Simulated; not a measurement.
# How much light CuI reflects

Marshite (CuI), space group F4̄3m (No. 216); a = 6.063 Å. The run used PBE, for independent particles, on a mesh of 10 × 10 × 10 k-points, with Gaussian lines of 0.33 eV full width. The curve follows from the dielectric function.

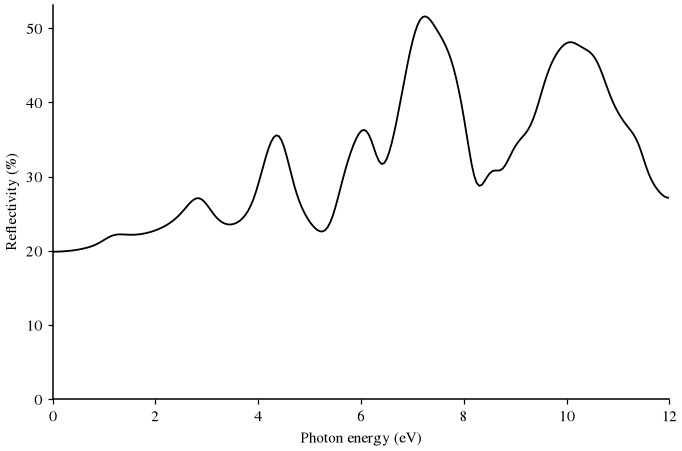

At normal incidence a surface in air reflects 19.9 % of light far below the gap, as long as the ions hold still. In the range shown reflectivity peaks at 7.2 eV with 52 %.

Weak waves in the curves can still stem from the k-mesh. The attraction between electron and hole is left out; it would move strength to lower energies. Local fields are left out too. PBE as a rule gives too small a gap, while the missing spin–orbit coupling, sizeable for I, as a rule widens it.

Unless a measurement is named, the values are calculated.

Run time: 6 s on 4 threads of AMD EPYC 9R45 (Zen 5), shared host (SCF and optical response, PBE, CuI, 2 atoms, k-mesh 6×6×6, cutoff 420 eV, dense mesh 10×10×10).
